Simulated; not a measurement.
# CH₃BN₂: a spread of methods and bases, part 2 of 2

Gaussian basis; the settings change from run to run.

### Step 7. PBE/aug-cc-pVTZ

Options: unrestricted orbitals, high accuracy.

The input, in.yaml:

```yaml
crystal:
  periodic: [false, false, false]
  atoms:
    - {symbol: N, position_ang: [-1.387861, 0.620894, -0.862429]}
    - {symbol: C, position_ang: [-0.493852, 0.217800, -0.078094]}
    - {symbol: B, position_ang: [0.265405, -0.123056, 1.183656]}
    - {symbol: N, position_ang: [0.786753, -0.362373, -0.073199]}
    - {symbol: H, position_ang: [-1.124937, 0.499373, -1.840542]}
    - {symbol: H, position_ang: [0.514687, -0.233134, 2.334328]}
    - {symbol: H, position_ang: [1.501005, -0.687506, -0.709419]}
basis:
  gaussian: {orbitals: aug-cc-pVTZ}
magnetization: {spin_polarized: true, initial_magnetization: 0}
hamiltonian: {xc: {name: PBE}}
accuracy: high
output: {forces: true}
```

The run is started by

```
> dft run in.yaml --threads 2 --pin off --events-out ev --progress --plain --max-ram 4352MiB
```

Log:

```text
Functional definition: PBE
  name "PBE"
  cite "Perdew, Burke & Ernzerhof, Phys. Rev. Lett. 77, 3865 (1996) doi:10.1103/PhysRevLett.77.3865"
  parent pbe
  parameter kappa = 0.804
  parameter beta = 0.06672455060314922
  exchange = pbe_x(kappa = kappa, mu = beta*pi^2/3)
  correlation = pbe_c(beta = beta)
3729 factors; integrals over basis functions are off by at most 3.3e-9 eV
mean field evaluation 1: about -4724.6246 eV, gradient 5.4e1 eV
mean field evaluation 2: about -4657.9757 eV, gradient 1.1e2 eV
mean field evaluation 4: about -4734.1819 eV, gradient 2.4e1 eV
mean field evaluation 8: about -4736.5789 eV, gradient 3.3e-1 eV
mean field evaluation 16: about -4736.5772 eV, gradient 4.4e-5 eV
mean field -4736.57723079 eV, -174.0660026642 hartree, gradient 6.4e-8 eV, S^2 0.000000; 0 other end points of the search recorded, 0 dependent functions left out
the calculation of the forces begins
reference -4736.57723659 eV, -174.0660028772 hartree; 14, 14 occupied and 239, 239 virtual orbitals, 3729 factors
Total energy: -4736.57723659 eV, -174.0660028772 hartree
Atom 0 at    -1.387861     0.620894    -0.862429 Å, force    -0.692861     0.313463    -0.195578 eV/Å
Atom 1 at    -0.493852     0.217800    -0.078094 Å, force    -0.032305     0.015515     0.370332 eV/Å
Atom 2 at     0.265405    -0.123056     1.183656 Å, force    -0.126961     0.058645     0.467261 eV/Å
Atom 3 at     0.786753    -0.362373    -0.073199 Å, force     0.447903    -0.203228    -0.145133 eV/Å
Atom 4 at    -1.124937     0.499373    -1.840542 Å, force     0.043820    -0.020807    -0.375210 eV/Å
Atom 5 at     0.514687    -0.233134     2.334328 Å, force     0.041676    -0.018549     0.132117 eV/Å
Atom 6 at     1.501005    -0.687506    -0.709419 Å, force     0.318727    -0.145038    -0.253790 eV/Å
Dipole moment:     0.677097    -0.307001    -0.103411 e Å
```

Run time: 41 s. Hardware: 2 threads of Intel Xeon Platinum 8259CL at 2.50GHz, shared host; peak memory 1.7 GiB.

Largest force 0.785 eV/Å, dipole 3.61 D, ⟨S²⟩ 0.000.

### Step 8. CAM-B3LYP/6-31G

Changes to in.yaml since step 7:

```diff
@@ -11,6 +11,4 @@
 basis:
-  gaussian: {orbitals: aug-cc-pVTZ}
-magnetization: {spin_polarized: true, initial_magnetization: 0}
-hamiltonian: {xc: {name: PBE}}
-accuracy: high
+  gaussian: {orbitals: 6-31G}
+hamiltonian: {xc: {name: CAM-B3LYP}}
 output: {forces: true}
```

The command is unchanged.

Log:

```text
Functional definition: CAM-B3LYP
  name "CAM-B3LYP"
  cite "Yanai, Tew & Handy, Chem. Phys. Lett. 393, 51 (2004) doi:10.1016/j.cplett.2004.06.011"
  cite "Iikura, Tsuneda, Yanai & Hirao, J. Chem. Phys. 115, 3540 (2001) doi:10.1063/1.1383587"
  cite "Becke, Phys. Rev. A 38, 3098 (1988) doi:10.1103/PhysRevA.38.3098"
  cite "Lee, Yang & Parr, Phys. Rev. B 37, 785 (1988) doi:10.1103/PhysRevB.37.785"
  cite "Vosko, Wilk & Nusair, Can. J. Phys. 58, 1200 (1980) doi:10.1139/p80-159"
  parameter alpha = 0.19
  parameter beta = 0.46
  parameter omega = 0.33/bohr
  parameter ac = 0.81
  # Exact exchange under (alpha + beta erf(omega r))/r, Becke's under what is left of 1/r.
  exchange = (1 - alpha - beta)*b88_x + beta*b88_x_sr(omega) + alpha*exact_x + beta*exact_x_lr(omega)
  correlation = (1 - ac)*vwn5_c + ac*lyp_c
613 factors; integrals over basis functions are off by at most 2.3e-4 eV
217 factors; integrals over basis functions are off by at most 7.5e-6 eV
mean field evaluation 1: about -4731.3282 eV, gradient 4.7e1 eV
mean field evaluation 2: about -4730.2761 eV, gradient 5.3e1 eV
mean field evaluation 4: about -4736.1472 eV, gradient 2.9e0 eV
mean field evaluation 8: about -4736.1544 eV, gradient 7.2e-2 eV
mean field -4736.15444183 eV, -174.0504654563 hartree, gradient 4.4e-6 eV, S^2 0.000000; 0 other end points of the search recorded, 0 dependent functions left out
the calculation of the forces begins
reference -4736.15453036 eV, -174.0504687098 hartree; 14, 14 occupied and 28, 28 virtual orbitals, 613 factors
Total energy: -4736.15453036 eV, -174.0504687098 hartree
Atom 0 at    -1.387861     0.620894    -0.862429 Å, force    -0.468008     0.211052    -0.420213 eV/Å
Atom 1 at    -0.493852     0.217800    -0.078094 Å, force    -0.444190     0.202617     0.576639 eV/Å
Atom 2 at     0.265405    -0.123056     1.183656 Å, force     0.096846    -0.041197     1.098469 eV/Å
Atom 3 at     0.786753    -0.362373    -0.073199 Å, force     1.103629    -0.501677    -0.722156 eV/Å
Atom 4 at    -1.124937     0.499373    -1.840542 Å, force    -0.213651     0.095509    -0.505137 eV/Å
Atom 5 at     0.514687    -0.233134     2.334328 Å, force    -0.067456     0.030150    -0.166678 eV/Å
Atom 6 at     1.501005    -0.687506    -0.709419 Å, force    -0.007170     0.003546     0.139076 eV/Å
Dipole moment:     0.720346    -0.326726    -0.158736 e Å
```

It took 1.7 s on 2 threads of Intel Xeon Platinum 8259CL at 2.50GHz, shared host.

Largest force 1.411 eV/Å, dipole 3.87 D.

### Step 9. B2PLYP/cc-pVTZ-DK

Set apart from the defaults: multiplicity 3.

Changes to in.yaml since step 8:

```diff
@@ -11,4 +11,5 @@
 basis:
-  gaussian: {orbitals: 6-31G}
-hamiltonian: {xc: {name: CAM-B3LYP}}
+  gaussian: {orbitals: cc-pVTZ-DK}
+magnetization: {spin_polarized: true, initial_magnetization: 2}
+hamiltonian: {xc: {name: B2PLYP}}
 output: {forces: true}
```

Same command.

Log:

```text
Functional definition: B2PLYP
  name "B2PLYP"
  cite "Grimme, J. Chem. Phys. 124, 034108 (2006) doi:10.1063/1.2148954"
  cite "Becke, Phys. Rev. A 38, 3098 (1988) doi:10.1103/PhysRevA.38.3098"
  cite "Lee, Yang & Parr, Phys. Rev. B 37, 785 (1988) doi:10.1103/PhysRevB.37.785"
  parameter a = 0.53
  parameter c = 0.27
  exchange = (1 - a)*b88_x + a*exact_x
  correlation = (1 - c)*lyp_c + c*(mp2_os + mp2_ss)
945 factors; integrals over basis functions are off by at most 1.6e-3 eV
mean field evaluation 1: about -4725.2797 eV, gradient 3.3e1 eV
mean field evaluation 2: about -4725.4547 eV, gradient 3.3e1 eV
mean field evaluation 4: about -4730.0099 eV, gradient 4.8e0 eV
mean field evaluation 8: about -4730.1967 eV, gradient 7.6e-1 eV
mean field evaluation 16: about -4730.2140 eV, gradient 1.7e-2 eV
mean field evaluation 32: about -4730.2140 eV, gradient 2.8e-4 eV
mean field evaluation 64: about -4730.2892 eV, gradient 1.9e-1 eV
mean field -4730.28993342 eV, -173.8349487476 hartree, gradient 2.0e-6 eV, S^2 2.021164; 4 other end points of the search recorded, 0 dependent functions left out
4 core orbitals not correlated: weight in the atoms' cores, before any rotation towards them, 1.000 or more for the frozen orbitals, at most 0.000 for the correlated occupied ones
reference -4730.29007404 eV, -173.8349539153 hartree; 11, 9 occupied and 147, 149 virtual orbitals, 945 factors
second order -20.74487981 eV of doubles, -0.00000000 eV of singles
the calculation of the forces begins
Total energy: -4735.89119159 eV, -174.0407911886 hartree
Relativity: scalar
Atom 0 at    -1.387861     0.620894    -0.862429 Å, force     1.213961    -6.754273    -0.303633 eV/Å
Atom 1 at    -0.493852     0.217800    -0.078094 Å, force    -3.220633     3.369325     0.348783 eV/Å
Atom 2 at     0.265405    -0.123056     1.183656 Å, force     0.740814     0.530393     1.092646 eV/Å
Atom 3 at     0.786753    -0.362373    -0.073199 Å, force     3.175569    -1.450291    -0.355565 eV/Å
Atom 4 at    -1.124937     0.499373    -1.840542 Å, force     0.034048     4.755329    -0.339167 eV/Å
Atom 5 at     0.514687    -0.233134     2.334328 Å, force    -0.344641     0.686423    -0.142296 eV/Å
Atom 6 at     1.501005    -0.687506    -0.709419 Å, force    -1.599117    -1.136906    -0.300770 eV/Å
Dipole moment:     0.274267     0.064430    -0.518480 e Å
```

Run time: 52 s. Hardware: 2 threads of Intel Xeon Platinum 8259CL at 2.50GHz, shared host; peak memory 0.84 GiB.

Largest force 6.869 eV/Å, dipole 2.83 D, ⟨S²⟩ 2.021.

### Step 10. RPA/def2-SVPD

Changes to in.yaml since step 9:

```diff
@@ -11,5 +11,4 @@
 basis:
-  gaussian: {orbitals: cc-pVTZ-DK}
-magnetization: {spin_polarized: true, initial_magnetization: 2}
-hamiltonian: {xc: {name: B2PLYP}}
-output: {forces: true}
+  gaussian: {orbitals: def2-SVPD}
+hamiltonian: {xc: {name: r2SCAN}}
+correlation: {method: rpa}
```

Launched as before.

Log:

```text
Functional definition: r2SCAN
  name "r2SCAN"
  cite "Furness, Kaplan, Ning, Perdew & Sun, J. Phys. Chem. Lett. 11, 8208 (2020) doi:10.1021/acs.jpclett.0c02405"
  cite "Furness, Kaplan, Ning, Perdew & Sun, J. Phys. Chem. Lett. 11, 9248 (2020) doi:10.1021/acs.jpclett.0c03077"
  parent r2scan
  parameter k0 = 0.174
  parameter k1 = 0.065
  parameter a1 = 4.9479
  exchange = r2scan_x(k0 = k0, k1 = k1, a1 = a1)
  correlation = r2scan_c
1028 factors; integrals over basis functions are off by at most 1.1e-3 eV
mean field evaluation 1: about -4727.9184 eV, gradient 5.5e1 eV
mean field evaluation 2: about -4727.9200 eV, gradient 5.5e1 eV
mean field evaluation 4: about -4734.0786 eV, gradient 1.5e1 eV
mean field evaluation 8: about -4734.6306 eV, gradient 2.3e-1 eV
mean field evaluation 16: about -4734.6323 eV, gradient 3.9e-6 eV
mean field -4734.63233881 eV, -173.9945292021 hartree, gradient 3.9e-6 eV, S^2 0.000000; 0 other end points of the search recorded, 0 dependent functions left out
4 core orbitals not correlated: weight in the atoms' cores, before any rotation towards them, 1.000 or more for the frozen orbitals, at most 0.000 for the correlated occupied ones
reference -4707.57267259 eV, -173.0001048104 hartree; 10, 10 occupied and 90, 90 virtual orbitals, 1028 factors
Total energy: -4730.28719050 eV, -173.8348479469 hartree
```

It took 4.2 s on 2 threads of Intel Xeon Platinum 8259CL at 2.50GHz, shared host.

### Step 11. All runs side by side

```csv
level,charge,multiplicity,geometry,functions,energy (eV),time
B3LYP5/def2-SVP,0,1,relaxed,71,-4734.402,1.3 s
CCSD(T)/cc-pVDZ,0,1,relaxed,71,-4727.561,1.9 s
r2SCAN0/STO-3G,0,1,scaled,23,-4676.309,1.4 s
wB97M-V/6-31G,0,1,relaxed,42,-4738.946,3.3 s
HF/6-31G*,1,2,relaxed,66,-4702.971,3.4 s
PBE/aug-cc-pVTZ,0,1,relaxed,253,-4736.577,41 s
CAM-B3LYP/6-31G,0,1,relaxed,42,-4736.155,1.7 s
B2PLYP/cc-pVTZ-DK,0,3,relaxed,162,-4735.891,52 s
RPA/def2-SVPD,0,1,relaxed,104,-4730.287,4.2 s
```

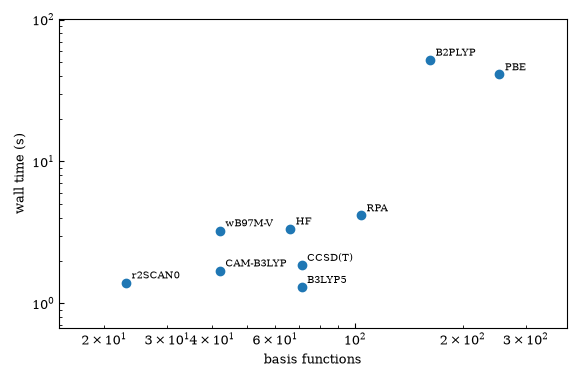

Wall time against the number of basis functions (shared host).

### Step 12. Outcome

What follows sums up all 2 parts.

| quantity | value |
| --- | --- |
| runs | 9 |
| quickest | B3LYP5/def2-SVP, 1.3 s |
| slowest | B2PLYP/cc-pVTZ-DK, 52 s |
| spread of total energies, same state and geometry | 11.4 eV |
| dipole, same state and geometry | 3.61 to 3.87 D |

In words: B2PLYP/cc-pVTZ-DK took 40 times as long as B3LYP5/def2-SVP. The jobs differ in tasks and options as well as level. The totals spread over 11 eV; they can't be compared across methods or bases. At the PBE0-D4/def2-TZVP geometry and in the same state, runs without warnings or point charges leave forces up to 1.69 eV/Å (wB97M-V/6-31G), against 2.7 eV/Å where the atoms were moved. At that geometry and state the dipole changes by 7 % between the lowest and highest value.
